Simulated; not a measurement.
**The hydrogen on a lattice site H_O in SiBi2O5 (Cmc2_1) at charge 0**

Aim: the structure, spin and electronic states of H_O in SiBi2O5 (Cmc2_1) with charge 0. The model is a cell of 64 host atoms with 1 O taken out and 1 H put in.

Calculated with an electronic-structure code; plane-wave PAW DFT, PBEsol; relaxation and single points of a defect supercell.

## (1) The starting structure

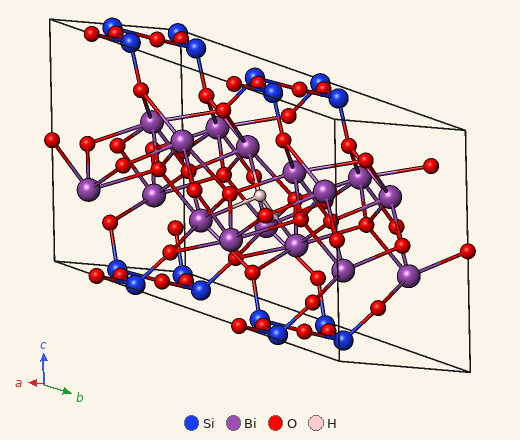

Start, viewed slightly off an axis; silicon blue, bismuth purple, oxygen red, hydrogen pink. Some periodic images of atoms are drawn too.

The cell holds 64 atoms: 8 Si, 16 Bi, 39 O and 1 H. Cell: a = 10.655 Å, b = 10.961 Å, c = 8.065 Å, α = 109.9°, β = 90.0°, γ = 90.0°. It derives from SiBi2O5 (space group Cmc2_1). Nearest the centre at fractional (0.492, 0.621, 0.501): H23 at 0.00 Å, Bi22 at 2.18 Å, Bi36 at 2.26 Å, Bi19 at 2.31 Å, Bi53 at 2.49 Å, O57 at 2.67 Å, O25 at 2.67 Å, O26 at 2.74 Å.

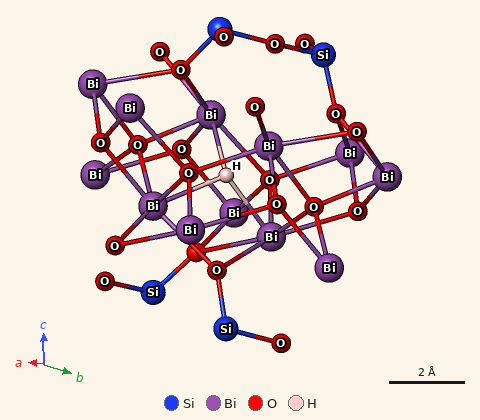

The atoms within 5 Å of the centre.

The host's dielectric constants go in as inputs: (4.57, 5.22, 5.26) for the electrons alone, (17.71, 36.94, 38.67) with the ions, computed on the host (DFPT, PBEsol).

The cell's shortest repeat is 8.1 Å.

The total moment is held at 1 μB.

## (2) Relaxing the atoms, PBEsol

Each atom starts 0.08 Å or so off its site in a random direction. Forces are taken at one point at (¼, ¼, ¼). The electron count is odd, so at least one spin is unpaired; this run locks the moment at 1 μB.

q0_M1.relax/input.yaml reads:

```yaml
crystal:
  lattice:
    - [0.0, 0.0, -10.65471664]
    - [0.0, 10.96114708, 0.0]
    - [7.58560183, -2.74028677, 0.0]
  atoms:
    - { symbol: Si, position: [0.09979306, 0.16058631, 0.0] }
    - { symbol: Si, position: [0.34979306, 0.33941369, 0.0] }
    - { symbol: Bi, position: [0.37758924, 0.02779022, 0.66926942] }
    - { symbol: Bi, position: [0.12758924, 0.47220978, 0.33073058] }
    - { symbol: Bi, position: [0.12758924, 0.30684449, 0.66926942] }
    - { symbol: Bi, position: [0.37758924, 0.19315551, 0.33073058] }
    - { symbol: O, position: [0.49242839, 0.1206775, 0.50094877] }
    - { symbol: O, position: [0.24242839, 0.3793225, 0.49905123] }
    - { symbol: O, position: [0.24242839, 0.12979689, 0.50094877] }
    - { symbol: O, position: [0.49242839, 0.37020311, 0.49905123] }
    - { symbol: O, position: [0.08770652, 0.04099567, 0.81619981] }
    - { symbol: O, position: [0.33770652, 0.45900433, 0.18380019] }
    - { symbol: O, position: [0.48575963, 0.26527088, 0.0] }
    - { symbol: O, position: [0.23575963, 0.23472912, 0.0] }
    - { symbol: O, position: [0.08770652, 0.13289577, 0.18380019] }
    - { symbol: O, position: [0.33770652, 0.36710423, 0.81619981] }
    - { symbol: Si, position: [0.09979306, 0.66058631, 0.0] }
    - { symbol: Si, position: [0.34979306, 0.83941369, 0.0] }
    - { symbol: Bi, position: [0.37758924, 0.52779022, 0.66926942] }
    - { symbol: Bi, position: [0.12758924, 0.97220978, 0.33073058] }
    - { symbol: Bi, position: [0.12758924, 0.80684449, 0.66926942] }
    - { symbol: Bi, position: [0.37758924, 0.69315551, 0.33073058] }
    - { symbol: H, position: [0.49242839, 0.6206775, 0.50094877] }
    - { symbol: O, position: [0.24242839, 0.8793225, 0.49905123] }
    - { symbol: O, position: [0.24242839, 0.62979689, 0.50094877] }
    - { symbol: O, position: [0.49242839, 0.87020311, 0.49905123] }
    - { symbol: O, position: [0.08770652, 0.54099567, 0.81619981] }
    - { symbol: O, position: [0.33770652, 0.95900433, 0.18380019] }
    - { symbol: O, position: [0.48575963, 0.76527088, 0.0] }
    - { symbol: O, position: [0.23575963, 0.73472912, 0.0] }
    - { symbol: O, position: [0.08770652, 0.63289577, 0.18380019] }
    - { symbol: O, position: [0.33770652, 0.86710423, 0.81619981] }
    - { symbol: Si, position: [0.59979306, 0.16058631, 0.0] }
    - { symbol: Si, position: [0.84979306, 0.33941369, 0.0] }
    - { symbol: Bi, position: [0.87758924, 0.02779022, 0.66926942] }
    - { symbol: Bi, position: [0.62758924, 0.47220978, 0.33073058] }
    - { symbol: Bi, position: [0.62758924, 0.30684449, 0.66926942] }
    - { symbol: Bi, position: [0.87758924, 0.19315551, 0.33073058] }
    - { symbol: O, position: [0.99242839, 0.1206775, 0.50094877] }
    - { symbol: O, position: [0.74242839, 0.3793225, 0.49905123] }
    - { symbol: O, position: [0.74242839, 0.12979689, 0.50094877] }
    - { symbol: O, position: [0.99242839, 0.37020311, 0.49905123] }
    - { symbol: O, position: [0.58770652, 0.04099567, 0.81619981] }
    - { symbol: O, position: [0.83770652, 0.45900433, 0.18380019] }
    - { symbol: O, position: [0.98575963, 0.26527088, 0.0] }
    - { symbol: O, position: [0.73575963, 0.23472912, 0.0] }
    - { symbol: O, position: [0.58770652, 0.13289577, 0.18380019] }
    - { symbol: O, position: [0.83770652, 0.36710423, 0.81619981] }
    - { symbol: Si, position: [0.59979306, 0.66058631, 0.0] }
    - { symbol: Si, position: [0.84979306, 0.83941369, 0.0] }
    - { symbol: Bi, position: [0.87758924, 0.52779022, 0.66926942] }
    - { symbol: Bi, position: [0.62758924, 0.97220978, 0.33073058] }
    - { symbol: Bi, position: [0.62758924, 0.80684449, 0.66926942] }
    - { symbol: Bi, position: [0.87758924, 0.69315551, 0.33073058] }
    - { symbol: O, position: [0.99242839, 0.6206775, 0.50094877] }
    - { symbol: O, position: [0.74242839, 0.8793225, 0.49905123] }
    - { symbol: O, position: [0.74242839, 0.62979689, 0.50094877] }
    - { symbol: O, position: [0.99242839, 0.87020311, 0.49905123] }
    - { symbol: O, position: [0.58770652, 0.54099567, 0.81619981] }
    - { symbol: O, position: [0.83770652, 0.95900433, 0.18380019] }
    - { symbol: O, position: [0.98575963, 0.76527088, 0.0] }
    - { symbol: O, position: [0.73575963, 0.73472912, 0.0] }
    - { symbol: O, position: [0.58770652, 0.63289577, 0.18380019] }
    - { symbol: O, position: [0.83770652, 0.86710423, 0.81619981] }
  host:
    repeats: [2, 2, 1]
    atoms:
      - { symbol: Si, position: [0.19958612, 0.32117263, 0.0] }
      - { symbol: Si, position: [0.69958612, 0.67882737, 0.0] }
      # ... 14 more atoms of the perfect host
basis:
  ecutwfc: 420
  xc_grid: 2
hamiltonian:
  xc: pbesol
kpoints:
  mp_grid: { grid: [1, 1, 1], shift: [0.25, 0.25, 0.25] }
magnetization:
  spin_polarized: true
  initial_magnetization: 1
  spin_locking: { lock_magnetization: hard }
scf:
  occupations: { method: fixed }
  max_iter: 100
output:
  forces: true
  charged_corrections:
    epsilon: [4.57, 5.22, 5.26]
    static_epsilon: [17.71, 36.94, 38.67]
    defect_position: [0.492498, 0.619727, 0.500303]
relax:
  f_tol: 0.02
  max_steps: 80
  random_displacement: { amplitude: 0.08, seed: 5928 }
checkpoint:
  write: "../q0_M1.relax.run"
  compress: false
  write_wavefunctions: true
  write_every: 100000
```

Command:

```
> dft run input.yaml --threads 4 --pin off --max-ram 6594MiB --backend cpu --events-out ev --progress --plain --runs-dir out
```

Numbers of over 12 decimals in the logs are rounded to 6 here.

What it wrote:

```text
[... repeated set-up lines and file paths are left out, and long positions are rounded to six places ...]
Engine: dft, x86_64-unknown-linux-gnu
Pseudopotentials: kind: paw
Pseudopotential: Si, paw, valence charge 4, recommended cutoff 420 eV (normal), Si.paw
Pseudopotential: Bi, paw, valence charge 15, recommended cutoff 420 eV (normal), Bi.paw
Pseudopotential: O, paw, valence charge 6, recommended cutoff 420 eV (normal), O.paw
Pseudopotential: H, paw, valence charge 1, recommended cutoff 420 eV (normal), H.paw
Functional definition: PBEsol
  exchange = pbesol_x
  correlation = pbesol_c
Crystal: 64 atoms, lattice volume = 885.907 Å³
Basis set: ecut = 420 eV, 17341 PW (Γ), exchange–correlation on 144×150×108 points (8 copies of the dense FFT grid, shifted against one another)
Bands: 318, of which v1, the nominal top of the filled ones, is band 254 counted from 1 (253 counted from 0)
Symmetry: 1 space group operations
k-points: 1
Non-local potential: Si, projectors of the file, l = 0: 2, l = 1: 2, l = 2: 2
Non-local potential: Bi, projectors of the file, l = 0: 2, l = 1: 2, l = 2: 2, l = 3: 2
Non-local potential: O, projectors of the file, l = 0: 2, l = 1: 2, l = 2: 1
Non-local potential: H, projectors of the file, l = 0: 2, l = 1: 1
PAW form: soft (Blöchl's): semilocal exchange-correlation on the pseudo side does not see the compensation charge
PAW frozen core: Si, regenerated for the run's functional, and the local potential with it (the file was generated under x = pbe(κ = 0.804, μ = 0.219515), c = pbe(β = 0.066725))
PAW frozen core: Bi, regenerated for the run's functional, and the local potential with it (the file was generated under x = pbe(κ = 0.804, μ = 0.219515), c = pbe(β = 0.066725))
PAW frozen core: O, regenerated for the run's functional, and the local potential with it (the file was generated under x = pbe(κ = 0.804, μ = 0.219515), c = pbe(β = 0.066725))
PAW one-centre angular grid: Si, 110 points (default); XC on 64 Gauss nodes
PAW one-centre angular grid: Bi, 590 points (default); XC on 64 Gauss nodes
PAW one-centre angular grid: O, 110 points (default); XC on 64 Gauss nodes
PAW one-centre angular grid: H, 110 points (default); XC on 64 Gauss nodes
Initial density: superposition of atomic densities (chi_scale 0.1, normalization cell, long waves kept (reshape's long-wave potential 0.48 eV rms))
Starting moments: Σ|m| = 1 μB on 64 of 64 sites
Initial wavefunctions: pseudopotential atomic-orbital guess
Functional: x = pbesol(κ = 0.804, μ = 0.123457), c = pbesol(β = 0.046)
SCF iter   1: F=—  HF=-222757.919381 eV  |F-HF|=—  |Δ(HF+E_count)|=         —  Δρ=3.37e-2 (↑3.30e-2 ↓3.37e-2)  dr2=4.31e1  dr2_m=5.56e-2  M=1.000 μB ∫|m|=1.031 μB  β_m=0.30  ethr=3.10e-3  ⟨swp⟩=5.0  Hψ=1926  notcnv=0  defer=122
preconditioner: auto → Resta (q_TF=auto, 2.486 Å⁻¹)  ε∞=3.4  [insulator: Δε(μ)=0.263 eV  Ē_g=18.243 eV  n_scr=232 (ndim 8)  ℏωp=28.1 eV  f_vac=0.006  ε∞_Penn≈3.4]
spin=Collinear: Resta preconditioning applied to the charge; magnetization (m = ρ↑ − ρ↓) channel mixes plain (no charge-response kernel on spin).
SCF iter   2: F=—  HF=-222750.141325 eV  |F-HF|=—  |Δ(HF+E_count)|=    7.78e0  Δρ=2.10e-2 (↑2.05e-2 ↓2.10e-2)  dr2=1.44e1  dr2_m=2.05e-2  M=1.000 μB ∫|m|=1.019 μB  β_m=0.47  ethr=3.10e-3  ⟨swp⟩=2.0  Hψ=914  notcnv=0  defer=122
SCF iter   3: F=—  HF=-222746.985503 eV  |F-HF|=—  |Δ(HF+E_count)|=    3.16e0  Δρ=7.57e-3 (↑7.49e-3 ↓7.57e-3)  dr2=1.69e0  dr2_m=6.26e-3  M=1.000 μB ∫|m|=1.032 μB  β_m=0.56  ethr=2.85e-3  ⟨swp⟩=3.5  Hψ=958  notcnv=0  defer=124
SCF iter   4: F=—  HF=-222746.863890 eV  |F-HF|=—  |Δ(HF+E_count)|=   1.22e-1  Δρ=2.86e-3 (↑2.86e-3 ↓2.56e-3)  dr2=2.70e-1  dr2_m=2.69e-3  M=1.000 μB ∫|m|=1.043 μB  β_m=0.57  ethr=3.33e-4  ⟨swp⟩=3.0  Hψ=1189  notcnv=0  defer=125
SCF iter   5: F=—  HF=-222746.861693 eV  |F-HF|=—  |Δ(HF+E_count)|=   2.20e-3  Δρ=1.09e-3 (↑1.09e-3 ↓1.06e-3)  dr2=3.93e-2  dr2_m=1.32e-4  M=1.000 μB ∫|m|=1.051 μB  β_m=0.64  ethr=5.32e-5  ⟨swp⟩=3.0  Hψ=751  notcnv=0  defer=125
SCF iter   6: F=—  HF=-222746.872024 eV  |F-HF|=—  |Δ(HF+E_count)|=   1.03e-2  Δρ=5.84e-4 (↑5.84e-4 ↓5.78e-4)  dr2=1.22e-2  dr2_m=1.31e-5  M=1.000 μB ∫|m|=1.055 μB  β_m=0.60  ethr=7.76e-6  ⟨swp⟩=2.0  Hψ=811  notcnv=0  defer=125
SCF iter   7: F=—  HF=-222746.873228 eV  |F-HF|=—  |Δ(HF+E_count)|=   1.20e-3  Δρ=2.11e-4 (↑2.11e-4 ↓2.07e-4)  dr2=1.58e-3  dr2_m=5.08e-6  M=1.000 μB ∫|m|=1.057 μB  β_m=0.71  ethr=2.40e-6  ⟨swp⟩=2.0  Hψ=811  notcnv=0  defer=125
SCF iter   8: F=—  HF=-222746.875745 eV  |F-HF|=—  |Δ(HF+E_count)|=   2.52e-3  Δρ=1.33e-4 (↑1.33e-4 ↓1.31e-4)  dr2=6.32e-4  dr2_m=1.67e-6  M=1.000 μB ∫|m|=1.058 μB  β_m=0.63  ethr=3.12e-7  ⟨swp⟩=2.0  Hψ=983  notcnv=0  defer=125
SCF iter   9: F=—  HF=-222746.875859 eV  |F-HF|=—  |Δ(HF+E_count)|=   1.15e-4  Δρ=3.69e-5 (↑3.69e-5 ↓3.61e-5)  dr2=5.26e-5  dr2_m=5.64e-8  M=1.000 μB ∫|m|=1.058 μB  β_m=0.68  ethr=1.25e-7  ⟨swp⟩=2.0  Hψ=861  notcnv=0  defer=125
SCF iter  10: F=—  HF=-222746.875908 eV  |F-HF|=—  |Δ(HF+E_count)|=   4.84e-5  Δρ=2.19e-5 (↑2.19e-5 ↓2.14e-5)  dr2=1.71e-5  dr2_m=2.17e-8  M=1.000 μB ∫|m|=1.058 μB  β_m=0.65  ethr=1.97e-9  ⟨swp⟩=4.0  Hψ=1797  notcnv=0
SCF iter  11: F=-222746.875915 eV  HF=-222746.875914 eV  |F-HF|=1.11e-6  |Δ(HF+E_count)|=   5.68e-6  Δρ=1.00e-5 (↑1.00e-5 ↓9.93e-6)  dr2=3.71e-6  dr2_m=5.94e-9  M=1.000 μB ∫|m|=1.058 μB  ethr=1.97e-9  ⟨swp⟩=4.0  Hψ=1500  notcnv=0
SCF 1 converged in 11 iterations: F = -222746.875915 eV  dr2 = 3.71e-6
  greatest PAW one-centre occupation: 0.992 electrons in one spin orbital (limit 2), on the Bi atom at site 36 (counted from 0), in its partial waves of l = 2
relax step   1: F+E_penalty+E_count = -222746.87591468 eV  Δ(F+E_penalty+E_count) = +0.000e0 eV  max|allowed force component| = 4.952e0 eV/Å  Δτ_max = 0.0000 Å  (11 SCF iters, dr2 threshold 1.00e-5 eV, accepted)
[... the SCF cycles and remarks between the steps are left out from here to the last step ...]
relax step   2: F+E_penalty+E_count = -222748.81771630 eV  Δ(F+E_penalty+E_count) = -1.942e0 eV  max|allowed force component| = 2.339e0 eV/Å  Δτ_max = 0.1982 Å  (7 SCF iters, dr2 threshold 1.00e-4 eV, accepted)
relax step   3: F+E_penalty+E_count = -222749.46251804 eV  Δ(F+E_penalty+E_count) = -6.448e-1 eV  max|allowed force component| = 1.421e0 eV/Å  Δτ_max = 0.2000 Å  (6 SCF iters, dr2 threshold 1.00e-4 eV, accepted)
relax step   4: F+E_penalty+E_count = -222749.76254195 eV  Δ(F+E_penalty+E_count) = -3.000e-1 eV  max|allowed force component| = 3.473e-1 eV/Å  Δτ_max = 0.1840 Å  (7 SCF iters, dr2 threshold 1.00e-4 eV, accepted)
relax step   5: F+E_penalty+E_count = -222749.69040702 eV  Δ(F+E_penalty+E_count) = +7.213e-2 eV  max|allowed force component| = 4.649e-1 eV/Å  Δτ_max = 0.2000 Å  (9 SCF iters, dr2 threshold 7.54e-6 eV, rejected (line search))
relax step   6: F+E_penalty+E_count = -222749.87725199 eV  Δ(F+E_penalty+E_count) = -1.147e-1 eV  max|allowed force component| = 9.746e-2 eV/Å  Δτ_max = 0.0973 Å  (10 SCF iters, accepted)
relax step   7: F+E_penalty+E_count = -222749.88137347 eV  Δ(F+E_penalty+E_count) = -4.121e-3 eV  max|allowed force component| = 9.680e-2 eV/Å  Δτ_max = 0.1000 Å  (8 SCF iters, dr2 threshold 5.94e-7 eV, accepted)
relax step   8: F+E_penalty+E_count = -222749.88836985 eV  Δ(F+E_penalty+E_count) = -6.996e-3 eV  max|allowed force component| = 6.203e-2 eV/Å  Δτ_max = 0.0902 Å  (8 SCF iters, dr2 threshold 7.38e-7 eV, accepted)
relax step   9: F+E_penalty+E_count = -222749.89064990 eV  Δ(F+E_penalty+E_count) = -2.280e-3 eV  max|allowed force component| = 3.698e-2 eV/Å  Δτ_max = 0.0205 Å  (6 SCF iters, dr2 threshold 1.58e-6 eV, accepted)
relax step  10: F+E_penalty+E_count = -222749.89207392 eV  Δ(F+E_penalty+E_count) = -1.424e-3 eV  max|allowed force component| = 2.277e-2 eV/Å  Δτ_max = 0.0221 Å  (7 SCF iters, dr2 threshold 4.86e-7 eV, accepted)
relax step  11: F+E_penalty+E_count = -222749.89215136 eV  Δ(F+E_penalty+E_count) = -7.744e-5 eV  max|allowed force component| = 2.634e-2 eV/Å  Δτ_max = 0.0158 Å  (7 SCF iters, accepted)
SCF iter   1: F=—  HF=-222749.891652 eV  |F-HF|=—  |Δ(HF+E_count)|=         —  Δρ=1.77e-4 (↑1.74e-4 ↓1.77e-4)  dr2=6.69e-4  dr2_m=1.34e-6  M=1.000 μB ∫|m|=1.066 μB  β_m=0.30  ethr=1.59e-6  ⟨swp⟩=5.0  Hψ=1218  notcnv=0  defer=125
SCF iter   2: F=—  HF=-222749.891569 eV  |F-HF|=—  |Δ(HF+E_count)|=   8.30e-5  Δρ=1.25e-4 (↑1.22e-4 ↓1.25e-4)  dr2=3.23e-4  dr2_m=6.88e-7  M=1.000 μB ∫|m|=1.066 μB  β_m=0.63  ethr=1.32e-7  ⟨swp⟩=1.0  Hψ=678  notcnv=0  defer=124
SCF iter   3: F=—  HF=-222749.891517 eV  |F-HF|=—  |Δ(HF+E_count)|=   5.22e-5  Δρ=3.78e-5 (↑3.78e-5 ↓3.72e-5)  dr2=4.69e-5  dr2_m=8.33e-8  M=1.000 μB ∫|m|=1.066 μB  β_m=0.57  ethr=6.37e-8  ⟨swp⟩=2.5  Hψ=980  notcnv=0  defer=120
SCF iter   4: F=—  HF=-222749.892592 eV  |F-HF|=—  |Δ(HF+E_count)|=   1.08e-3  Δρ=1.11e-5 (↑1.11e-5 ↓1.08e-5)  dr2=3.95e-6  dr2_m=2.64e-8  M=1.000 μB ∫|m|=1.066 μB  β_m=0.63  ethr=9.25e-9  ⟨swp⟩=2.0  Hψ=799  notcnv=0  defer=120
SCF iter   5: F=—  HF=-222749.892592 eV  |F-HF|=—  |Δ(HF+E_count)|=   7.44e-8  Δρ=3.80e-6 (↑3.80e-6 ↓3.70e-6)  dr2=4.43e-7  dr2_m=2.75e-9  M=1.000 μB ∫|m|=1.066 μB  β_m=0.63  ethr=7.80e-10  ⟨swp⟩=2.0  Hψ=795  notcnv=0  defer=120
SCF iter   6: F=-222749.892592 eV  HF=-222749.892592 eV  |F-HF|=2.21e-8  |Δ(HF+E_count)|=   4.12e-8  Δρ=1.74e-6 (↑1.74e-6 ↓1.73e-6)  dr2=8.81e-8  dr2_m=3.94e-10  M=1.000 μB ∫|m|=1.066 μB  ethr=1.97e-11  ⟨swp⟩=4.0  Hψ=1927  notcnv=0
SCF 12 converged in 6 iterations: F = -222749.892592 eV  dr2 = 8.81e-8
relax step  12: F+E_penalty+E_count = -222749.89259210 eV  Δ(F+E_penalty+E_count) = -4.407e-4 eV  max|allowed force component| = 1.093e-2 eV/Å  Δτ_max = 0.0099 Å  (6 SCF iters, accepted)
NSCF: frozen V_eff on 1 k-points
the band table was solved once a step of the walk had ended and its energy, with any forces and stress, was formed, with the checks that follow a solve (2704 applications of the Hamiltonian). They found nothing against the state; [...]
SCF converged after 6 iterations
Stability checked in part: among states of this total moment the steps that led to this state did not find it unstable. No probe was made; neither looks for a lower state of another moment (fixed_total_moment; see scf.lower_state_search)
Magnetization: 1.0000 μB (254.0000 up, 253.0000 down)
Absolute magnetization: 1.0680 μB (∫|ρ↑−ρ↓|, with the PAW one-centre terms)
Spin contamination: 0.0006 ħ² per cell (⟨S²⟩ above its minimum at these occupations)
Per-site moments (μB) at R_I (Å): [(8.443731060985101e-5, 0.666347), (0.00052153, 0.665417), (0.00636902, 0.905051), [... 61 left out ...]
Free energy (F): -222749.892592 eV
Harris-Foulkes:  -222749.892592 eV  (|F-HF|=2.21e-8)
Internal energy: -222749.892592 eV  (E = F + TS)
E sigma→0 (E₀):  -222749.892592 eV
Fermi energy:    11.438626 (↑ 11.438626, ↓ 8.213686) eV
--- Per-component energies (eV) ---
  E_band       = -1523.119667
  E_kinetic    = 12059.575222
  E_local      = -39093.845810  (includes V_loc(G=0)·N_el)
  E_nonlocal   = 11144.759324
  E_hartree    = 13387.962969
  E_xc         = -5721.797150
  E_vxc        = -6375.134036  (∫ρ·V_xc dr)
  E_paw        = -178099.445814  (= ΣΔE_a)
  E_vpaw       = -6034.491274  (= ΣTr[D̂ρ^β])
  E_aug_tail   = 0.087469  (compensation charges beyond the density's cutoff)
  E_ewald      = -36430.253552
  E_core_change = 3.064749  (= ΣΔE_core)
  E_smearing   = -0.000000  (= −TS)
  E_closure    = 0.000000  (closes the sum)
  Σ components = -222749.892592   (vs F -222749.892592, Δ=0.00e0)
--- Forces (eV/Å), atoms counted from 1 ---
  atom   1  Si     0.00090943    -0.00226450     0.00057383
  atom   2  Si    -0.01093422     0.00700599     0.00357688
  [... 7 atoms left out ...]
  atom  10  O     -0.00554608    -0.00612194    -0.00684681
  [... 8 atoms left out ...]
  atom  19  Bi     0.00072616     0.00771530    -0.00189663
  [... 2 atoms left out ...]
  atom  22  Bi    -0.00095199    -0.00158779    -0.00232292
  atom  23  H     -0.00063105     0.00018138     0.00141417
  [... 1 atom left out ...]
  atom  25  O     -0.00189341     0.00115564    -0.00225243
  atom  26  O      0.00433102    -0.00273980    -0.00223096
  [... 9 atoms left out ...]
  atom  36  Bi     0.00603623     0.00416116     0.00336377
  [... 16 atoms left out ...]
  atom  53  Bi    -0.00311201     0.00162579     0.00108944
  [... 3 atoms left out ...]
  atom  57  O      0.00062696    -0.00187878     0.00246315
  [... 5 atoms left out ...]
  atom  63  O     -0.00445826     0.00229987     0.00040091
  [... 1 atom left out ...]
  max |Σ_I F_I| component: 4.56e-5 eV/Å
--- Band table (eV) ---
  k-point 0 ↑: bands = ["-13.4852", "-13.4428", "-13.4345", "-13.4182", [... 310 left out ...] "17.6279", "17.7152", "17.7618", "17.7843"]
  k-point 0 ↓: bands = ["-13.4798", "-13.4375", "-13.4280", "-13.4128", [... 310 left out ...] "17.6601", "17.7477", "17.7893", "17.8134"]
--- Relaxed structure (12 steps of the walk, 11 accepted, 0 SCFs on fresh bases) ---
  F+E_penalty+E_count = -222749.89259210 eV   max|allowed force component| = 1.093e-2 eV/Å
  atoms:
    - { symbol: Si, position: [0.100553, 0.163079, 0.001337] }
    - { symbol: Si, position: [0.351246, 0.340744, 0.000363] }
    [... 7 atoms left out ...]
    - { symbol: O, position: [0.492981, 0.371693, 0.499245] }
    [... 8 atoms left out ...]
    - { symbol: Bi, position: [0.374475, 0.523057, 0.676917] }
    [... 2 atoms left out ...]
    - { symbol: Bi, position: [0.378522, 0.695020, 0.329099] }
    - { symbol: H, position: [0.482741, 0.620900, 0.481589] }
    [... 1 atom left out ...]
    - { symbol: O, position: [0.244670, 0.629695, 0.503205] }
    - { symbol: O, position: [0.493822, 0.871369, 0.501510] }
    [... 9 atoms left out ...]
    - { symbol: Bi, position: [0.632429, 0.470977, 0.327112] }
    [... 16 atoms left out ...]
    - { symbol: Bi, position: [0.630423, 0.818023, 0.681619] }
    [... 3 atoms left out ...]
    - { symbol: O, position: [0.733490, 0.631834, 0.505029] }
    [... 5 atoms left out ...]
    - { symbol: O, position: [0.589086, 0.634681, 0.185352] }
    [... 1 atom left out ...]
```

It took 2.1 min on 4 threads of Intel Xeon 6975P-C (Granite Rapids), shared host; peak memory 3.2 GiB; 8.1 min of CPU time.

[end of part 1 of 2]

[Logs are printed without paths, hosts, clocks, repeated set-up lines and the standing remarks that a program may print on its own settings, such as how far it seeks lower states.]

[Hosts, paths, dates, database ids (printed as entryN), source tags and the programs' standing remarks are cut or masked in the printed files.]

[A defect's name tells the site on which it was built; relaxed atoms can leave that site.]

[For some hosts the program warned that the k-mesh of the response run may be too coarse for force constants and the static dielectric constant; such warnings are not shown here.]
